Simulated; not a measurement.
# Br_O in Al2O3 (R-3c): charge-transition levels and formation energies

Aim: at which Fermi levels does Br_O in Al2O3 (R-3c) change its charge? The model is a cell of 80 host atoms with 1 O taken out and 1 Br put in.

Main program and level: unnamed code; place-levels on PBEsol runs: charge-transition levels and formation energies with image-charge correction and potential alignment at the atomic sites; PAW set soft_1.

**What experiment says.**

For Al2O3, alpha (corundum) (high-purity reference sample), “Multi-petahertz electron interference in Cr:Al2O3 solid-state material” (2018, pmc:5906618) quotes earlier work: band gap (optical band gap of host from absorption) 8.7 eV [literature value quoted for a high-purity sample; optical absorption edge, temperature …].

### 1. Set-up

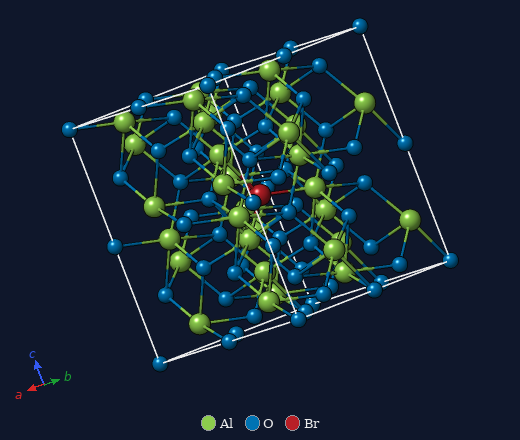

The cell as given, slightly off an axis (aluminium green, oxygen blue, bromine red). Bonds to atoms that aren't drawn are left out. Some periodic images of atoms are drawn too.

The cell holds 80 atoms: 32 Al, 47 O and 1 Br. Cell: a = 10.278 Å, b = 10.278 Å, c = 10.278 Å, α = 55.3°, β = 55.3°, γ = 55.3°. It derives from Al2O3 (space group R-3c). Nearest the centre at fractional (0.625, 0.278, 0.472): Br49 at 0.00 Å, Al2 at 1.86 Å, Al41 at 1.86 Å, Al53 at 1.97 Å, Al54 at 1.97 Å, O16 at 2.53 Å, O80 at 2.53 Å, O58 at 2.62 Å.

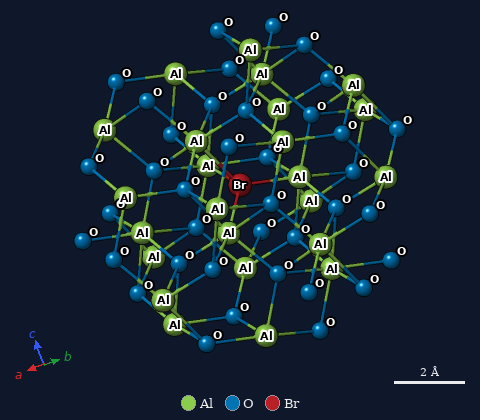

The atoms within 5 Å of the centre.

The host's dielectric constants go in as inputs: (3.29, 3.29, 3.26) for the electrons alone, (9.66, 9.66, 11.75) with the ions, from a response run on this crystal (DFPT, PBEsol) at that run's own cell.

The cell's shortest repeat is 9.5 Å.

### 2. Charge states

A transition level is the Fermi level at which two charge states cost the same, so each charge needs its own total energy, at its own relaxed structure.

Random displacements of about 0.05 Å break the site symmetry at the start, so that the relaxation can reach a distorted minimum if there is one. Forces are taken at one point at (¼, ¼, ¼). The cell holds 1 electron fewer than the neutral one, with a uniform background that keeps it neutral on the whole.

The sampling was tested on the host first: at the k-points planned (1x1x1 shifted 0.25 0.25 0.25) its energy lies 0.004 eV an atom from the dense-mesh value, under the bound of 0.02 eV set for this test; that bounds the host's error, not the defect's.

One of the inputs; charge, spin and start change from state to state.

Contents of qp1.relax/input.yaml:

```yaml
crystal:
  lattice:
    - [4.77330533, 2.75586912, 8.67524507]
    - [-4.77330533, 2.75586912, 8.67524507]
    - [0.0, -5.51173823, 8.67524507]
  atoms:
    - { symbol: Al, position: [0.3239766, 0.3239766, 0.3239766] }
    - { symbol: Al, position: [0.4260234, 0.4260234, 0.4260234] }
[... 8 atom lines left out ...]
    - { symbol: Al, position: [0.3239766, 0.3239766, 0.8239766] }
[... 4 atom lines left out ...]
    - { symbol: O, position: [0.47208415, 0.125, 0.77791585] }
[... 1 atom line left out ...]
    - { symbol: O, position: [0.375, 0.22208415, 0.52791585] }
[... 1 atom line left out ...]
    - { symbol: O, position: [0.27791585, 0.47208415, 0.625] }
[... 5 atom lines left out ...]
    - { symbol: O, position: [0.47208415, 0.625, 0.27791585] }
[... 14 atom lines left out ...]
    - { symbol: Al, position: [0.8239766, 0.3239766, 0.3239766] }
[... 3 atom lines left out ...]
    - { symbol: O, position: [0.72208415, 0.02791585, 0.375] }
    - { symbol: O, position: [0.97208415, 0.125, 0.27791585] }
    - { symbol: O, position: [0.52791585, 0.375, 0.22208415] }
[... 1 atom line left out ...]
    - { symbol: Br, position: [0.625, 0.27791585, 0.47208415] }
    - { symbol: O, position: [0.77791585, 0.47208415, 0.125] }
[... 2 atom lines left out ...]
    - { symbol: Al, position: [0.5739766, 0.0739766, 0.5739766] }
    - { symbol: Al, position: [0.6760234, 0.1760234, 0.6760234] }
[... 2 atom lines left out ...]
    - { symbol: O, position: [0.52791585, 0.375, 0.72208415] }
    - { symbol: O, position: [0.875, 0.22208415, 0.52791585] }
[... 3 atom lines left out ...]
    - { symbol: Al, position: [0.9260234, 0.9260234, 0.4260234] }
[... 2 atom lines left out ...]
    - { symbol: O, position: [0.72208415, 0.52791585, 0.375] }
[... 7 atom lines left out ...]
    - { symbol: Al, position: [0.5739766, 0.5739766, 0.5739766] }
[... 6 atom lines left out ...]
    - { symbol: O, position: [0.77791585, 0.97208415, 0.625] }
  host:
    repeats: [2, 2, 2]
    atoms:
      - { symbol: Al, position: [0.6479532, 0.6479532, 0.6479532] }
      - { symbol: Al, position: [0.8520468, 0.8520468, 0.8520468] }
      # ... 8 more atoms of the perfect host
total_charge: 1
basis:
  ecutwfc: 420
  xc_grid: 2
hamiltonian:
  xc: pbesol
  pseudopotentials: { kind: paw, paw: { folder: soft_1 }, xc_functional: pbe }
kpoints:
  mp_grid: { grid: [1, 1, 1], shift: [0.25, 0.25, 0.25] }
scf:
  occupations: { method: fixed }
  max_iter: 60
output:
  forces: true
  charged_corrections:
    epsilon: [3.29, 3.29, 3.26]
    static_epsilon: [9.66, 9.66, 11.75]
    defect_position: [0.625, 0.277916, 0.472084]
relax:
  f_tol: 0.02
  max_steps: 80
  random_displacement: { amplitude: 0.05, seed: 6537 }
checkpoint:
  write: "../qp1.relax.run"
  compress: false
  write_wavefunctions: true
  write_every: 100000
```

Command:

```bash
> dft run input.yaml --threads 4 --pin off --max-ram 7536MiB --backend cpu --events-out ev --progress --plain --runs-dir out
```

Defect states can disperse in a cell of this size, so the energy is taken again at a 2×2×2 shifted mesh, on the relaxed structure.

The run of this state that the levels use, under PBEsol:

Contents of qp1.point/input.yaml:

```yaml
crystal:
  checkpoint: "../qp1.relax.run"
  host: checkpoint
total_charge: 1
basis:
  ecutwfc: 420
  xc_grid: 2
hamiltonian:
  xc: pbesol
  pseudopotentials: { kind: paw, paw: { folder: soft_1 }, xc_functional: pbe }
kpoints:
  mp_grid: { grid: [2, 2, 2], shift: [0.5, 0.5, 0.5] }
scf:
  occupations: { method: fermi_dirac, width: 0.01 }
  max_iter: 60
output:
  forces: true
  eigenvalues: true
  charged_corrections:
    epsilon: [3.29, 3.29, 3.26]
    static_epsilon: [9.66, 9.66, 11.75]
    defect_position: [0.625, 0.277916, 0.472084]
  eigenstates: { localisation: true }
  populations: true
  band_densities: [{ bands: [v1, v1] }, { bands: [c1, c1] }]
  write_density: true
  write_potential: true
  volumetric_format: npy
checkpoint:
  read: "../qp1.relax.run"
  write: "../qp1.point.run"
  compress: false
  write_wavefunctions: false
  write_every: 100000
```

Relaxations under PBEsol at one point at (¼, ¼, ¼); times on 4 threads of Intel Xeon Platinum 8259CL at 2.50GHz (Skylake/Cascade Lake), shared host:

```csv
charge,moment (μB),occupations,outcome,steps,largest displacement against the far atoms (Å),time
0,1,fixed,converged,6,0.42,98 s
+1,0,fixed,converged,6,0.42,52 s
```

Single points under PBEsol at a 2×2×2 shifted mesh; times on 4 threads of Intel Xeon Platinum 8259CL at 2.50GHz (Skylake/Cascade Lake), shared host:

```csv
charge,moment (μB),occupations,outcome,time
0,1,fermi-dirac,converged,2.7 min
+1,0,fermi-dirac,converged,60 s
```

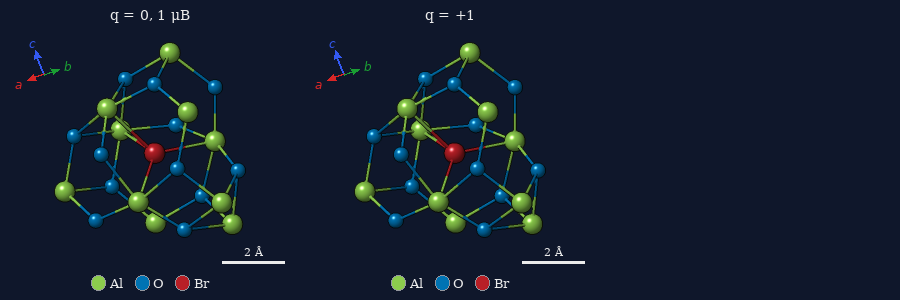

The structures near the centre after relaxation with PBEsol, by charge.

Distances (Å) from Br49 to the nearest atoms after relaxation with PBEsol:

```csv
charge,moment (μB),1.,2.,3.,4.,5.,6.
0,1,Al 2.20,Al 2.20,Al 2.31,Al 2.32,O 2.70,O 2.70
+1,0,Al 2.19,Al 2.19,Al 2.31,Al 2.31,O 2.70,O 2.70
```

### 3. Levels against the band edges, PBEsol

A charged cell interacts with its images and the background, and its potential has another zero than the host's. place-levels removes the first by a point-charge model, screened by the static dielectric constant since the ions have relaxed around the charge, and the second by comparing potentials at atoms far from the defect.

The host is a run of the defect-free crystal in the same cutoffs, grids and k-points, so that basis and sampling errors cancel in part in the differences. The host is run in a cell of 10 atoms on a matching mesh. Its band edges are searched through the zone by a band path, so the gap is smaller than, or equal to, that on the mesh. Chemical potentials are energies per atom of O (O2 molecule) and Br (solid Br2 (Cmce)), run with the same functional and cutoff.

Contents of levels.point.yaml:

```yaml
host:
  run: host.point.run
states: [q0_M1.point.run, qp1.point.run]
geometry_from:
  q0_M1.point.run: q0_M1.relax.run
  qp1.point.run: qp1.relax.run
  host.point.run: host.relax.run
chemical_potentials:
  O:
    energy: -558.291301
    dataset: <sha256 of the dataset>
  Br:
    energy: -2736.484622
    dataset: "<sha256 of the dataset>"
epsilon: [3.29, 3.29, 3.26]
static_epsilon: [9.66, 9.66, 11.75]
vertical:
  - { from: qp1.point.run, to: qp1.point_neutral.run }
```

Command:

```bash
> dft place-levels levels.point.yaml -- --threads 4 --pin off --max-ram 7536MiB
```

Numbers of over 12 decimals in the logs are rounded to 6 here.

Output:

```text
[... repeated set-up lines and file paths are left out, and long positions are rounded to six places ...]
(+1/0) 6.062 eV above the valence edge (+6.809 eV without the band-filling correction), in the conduction band
formation energy of charge +1: +5.670 eV with the Fermi level at the valence edge
formation energy of charge 0: +11.732 eV with the Fermi level at the valence edge
vertical +1 to 0: no energy, since no alignment is typed
  the change from vertical[0].from (qp1.point.run) to vertical[0].to (qp1.point_neutral.run): by its potential at epsilon [3.29, 3.29, 3.26] it is spread over the cell along a vector, with an rms radius of about 6.1 Å (3.8 3.3 3.3 Å across the planes of the [...]
  edges by pbesol, gap 6.038 eV; the host is sampled to repeats of 19.09 Å
  the defect's cells are sampled to repeats of 19.09 Å, like sampling
  charge +1: -46011.1917 eV with its correction of +0.475 eV, at epsilon [9.66, 9.66, 11.75], aligned at sites: +0.2460 eV, mean over 29 atomic sites at or beyond 4.77 Å from the defect at [0.6250, 0.2779, 0.4721], with +0.000000 for the charge's moments and [...]
  charge 0: +0.000 eV for its dipole among its images, +0.000 omitted
  of states[1] (qp1.point.run): it parts from the run at its places by a charge that spreads by about 3.8 Å along one vector (1.4 Å or more is wide), by its potential at epsilon [3.29, 3.29, 3.26], taken for that of held ions (one typed too small widens it), [...]
  of states[0] (q0_M1.point.run): a band-filling correction moves a carrier to the host's band edge, which changes its energy by -0.747 eV; its displacements don't fall off away from the defect: farther atoms stand 0.017 Å off the host's places. [...]
  of vertical[0].from (qp1.point.run): its displacements don't fall off away from the defect: farther atoms stand 0.016 Å off the host's places. [...]
  of vertical[0].to (qp1.point_neutral.run): its displacements don't fall off away from the defect: farther atoms stand 0.016 Å off the host's places. [...]
```

Wall time 0.37 s (4 threads of Intel Xeon Platinum 8259CL at 2.50GHz (Skylake/Cascade Lake), shared host).

Levels between the charges placed, in eV above the valence top:

```csv
,gap (eV),(+1/0)
PBEsol,6.04,6.06
```

Corrections by state:

```csv
charge,moment (μB),image terms and alignment (eV),band filling (eV),ε used,"over the lowest of its charge, as the program ranks them, band filling apart (eV)"
+1,0.0,0.475,-,"principal values (9.66, 9.66, 11.75)",0.000
0,1.0,0.000,-0.747,-,0.000
```

The charged structures listed were also run neutral, and place-levels reads from each pair, by the potential or the spins, how wide the charge is by which they differ; that can be the carrier of either run.

```csv
charge,rms radius (Å),spread where it is widest against the cell (Å),wide from (Å),reading
+1,6.1,3.81,1.36,wide
```

The neutral runs of these pairs need not share the spin of the lowest neutral state, and very wide values only mean spread over the cell.

From the program's caveats on the states, each cut to its opening words:

- charge +1: it parts from the run at its places by a charge that spreads by about 3.8 Å along one vector (1.4 Å or more is wide), by its potential at epsilon [3.29, 3.29, [...]
- charge +1: its displacements don't fall off away from the defect: farther atoms stand 0.016 Å off the host's places
- charge 0 (1 μB): a band-filling correction moves a carrier to the host's band edge, which changes its energy by -0.747 eV
- charge 0 (1 μB): its displacements don't fall off away from the defect: farther atoms stand 0.017 Å off the host's places
- charge 0 (1 μB): its moments are held at its close (magnetization.spin_locking), by a field of 0.426 eV a Bohr magneton, and its energy and levels are of the state that this [...]

The host's formation energy from the elements is -3.093 eV per atom; it sets how far the chemical potentials can move.

Limit set by the element alone; other compounds of these elements are not counted. Chemical potentials from the elements' reference states: Al 0.00 eV, O -5.15 eV, Br 0.00 eV. Formation energies (Al-rich), with the Fermi level at the valence top and at the conduction bottom (gap 6.04 eV):

```csv
charge,at valence top (eV),at conduction bottom (eV),correction included (eV)
+1,0.52,6.55,0.47
0,6.58,6.58,-0.75
```

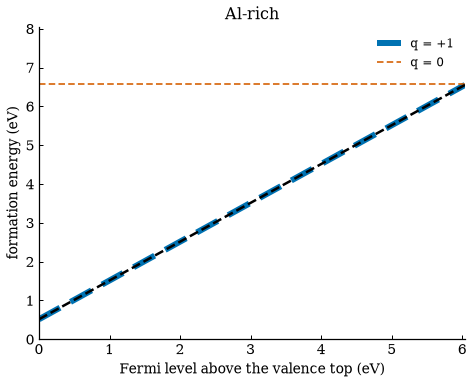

Formation energy against Fermi level; the thick line follows the lowest charge state.

Limit set by the element alone; other compounds of these elements are not counted. Chemical potentials from the elements' reference states: O 0.00 eV, Al -7.73 eV, Br 0.00 eV. Formation energy by charge state (O-rich; gap 6.04 eV):

```csv
charge,at valence top (eV),at conduction bottom (eV),correction included (eV)
+1,5.67,11.71,0.47
0,11.73,11.73,-0.75
```

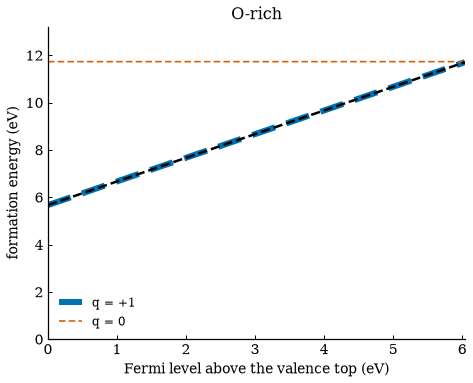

Formation energy against Fermi level; the thick line follows the lowest charge state.

The charge transition levels (eV, zero at the valence-band top of the host):

```csv
,conduction bottom,valence top
Br_O,6.04,0.00
```

```csv
,level,energy (eV)
Br_O,(+1/0),6.06
```

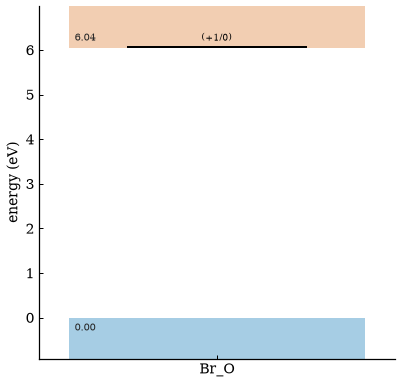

Charge transition levels. Shaded: valence and conduction bands.

### 4. Effect of the sampling

The relaxations' own energies give the levels at their sampling, for comparison.

Contents of levels.relax_mesh.yaml:

```yaml
host:
  run: host.relax.run
states: [q0_M1.relax.run, qp1.relax.run]
chemical_potentials:
  O:
    energy: -558.291301
    dataset: <sha256 of the dataset>
  Br:
    energy: -2736.484622
    dataset: "<sha256 of the dataset>"
```

Command:

```bash
> dft place-levels levels.relax_mesh.yaml -- --threads 4 --pin off --max-ram 7536MiB
```

Output:

```text
[...]
formation energy of charge +1: +5.686 eV with the Fermi level at the valence edge
formation energy of charge 0: +11.749 eV with the Fermi level at the valence edge
  edges by pbesol, gap 6.036 eV; the host is sampled to repeats of 9.55 Å
[... the lines on each state left out ...]
```

Wall time 0.18 s (4 threads).

Levels between neighbouring charges, in eV above the valence top:

```csv
,gap (eV),(+1/0)
"one point at (¼, ¼, ¼)",6.04,6.06
a 2×2×2 shifted mesh,6.04,6.06
```

Going from one point at (¼, ¼, ¼) to a 2×2×2 shifted mesh moves formation energies against the elements by up to 0.02 eV; band-filling terms, which differ between samplings, are in these energies.

### 5. Another choice

In this try the input is made faulty on purpose, to show what that does.

A choice is tested by changing it alone.

levels.try1.yaml is levels.point.yaml with these lines changed:

```diff
-epsilon: [3.29, 3.29, 3.26]
-static_epsilon: [9.66, 9.66, 11.75]
+epsilon: 1.0001
+static_epsilon: 1.0001
```

Command:

```bash
> dft place-levels levels.try1.yaml -- --threads 4 --pin off --max-ram 7536MiB
```

Output:

```text
(+1/0) 5.392 eV above the valence edge, 0.646 eV under the conduction edge
formation energy of charge +1: +7.087 eV with the Fermi level at the valence edge
formation energy of charge 0: +12.479 eV with the Fermi level at the valence edge
vertical +1 to 0: no energy, since no alignment is typed
  edges by pbesol, gap 6.038 eV; the host is sampled to repeats of 19.09 Å
[... the lines on each state left out ...]
```

Elapsed: 0.44 s, on 4 threads of Intel Xeon Platinum 8259CL at 2.50GHz (Skylake/Cascade Lake), shared host.

The change: no screening of the image charge.

Levels in eV above the valence top; the changed ones are not the defect's:

```csv
,gap (eV),(+1/0)
changed,6.04,5.39
as set up,6.04,6.06
```

The largest shift is 0.67 eV, band-filling terms included.

### 6. Results

```json
{
 "gap of the host": "6.04 eV (PBEsol)",
 "level (plus 1/0)": "6.06 eV above the valence top, past the conduction bottom (6.81 eV above the valence top without the band-filling term)",
 "lowest of the charges placed, just above the valence top (0.02 eV)": "+1",
 "lowest of the charges placed, just below the conduction bottom (0.02 eV)": "+1",
 "lowest formation energy at mid-gap of the charges run, Al-rich": "3.53 eV",
 "lowest formation energy at mid-gap of the charges run, O-rich": "8.69 eV"
}
```

In words: Of the charges placed (0 and +1), +1 is the lowest from 0.02 eV above the valence top to 0.02 eV below the conduction bottom, a gap of 6.04 eV. Charges above +1 and below 0 were not placed, so these runs say nothing of levels that involve them. States placed: +1 at 0 μB; 0 at 1 μB. Other spin states or structures, where not listed, weren't placed. The program finds carriers beyond a band edge of the host and adds a band-filling term at charge 0 (-0.75 eV); steps to such a charge show no bound level, and a defect level inside a band would be read the same way. Br is taken at its element; compounds, which aren't counted here, bound the chemical potentials and would shift these formation energies. Going from one point at (¼, ¼, ¼) to a 2×2×2 shifted mesh moves formation energies against the elements by up to 0.02 eV; band-filling terms, which differ between samplings, are in these energies. What this leaves open: PBEsol makes the gap too small and tends to spread out bound carriers; where a gas molecule sets a chemical potential or the host's formation energy, its binding is uncorrected.

Computed beside measured:

| quantity | measured | PBEsol |
| --- | --- | --- |
| band gap (least gap of the host; the measured gap is an optical one, which needn't be the least gap) (eV) | 8.7 | 6.04 (-2.66 eV) |

Measured values from pmc:5906618 (2018).

Verdict: The band gap is off by -2.66 eV: a clear miss. Local and semilocal functionals usually give gaps below the measured ones. An optical gap can lie under the band gap by the exciton's binding. Zero-point and thermal motion shift the measured gap.

[Logs are printed without paths, hosts, clocks, repeated set-up lines and the standing remarks that a program may print on its own settings, such as how far it seeks lower states.]

[Hosts, paths, dates, database ids (printed as entryN), source tags and the programs' standing remarks are cut or masked in the printed files.]

[Where a table of states has a column of steps, it counts the stored structures, which are thinned; the runs took as many ionic steps or more.]

[A defect's name tells the site on which it was built; relaxed atoms can leave that site.]

[For some hosts the program warned that the k-mesh of the response run may be too coarse for force constants and the static dielectric constant; such warnings are not shown here.]
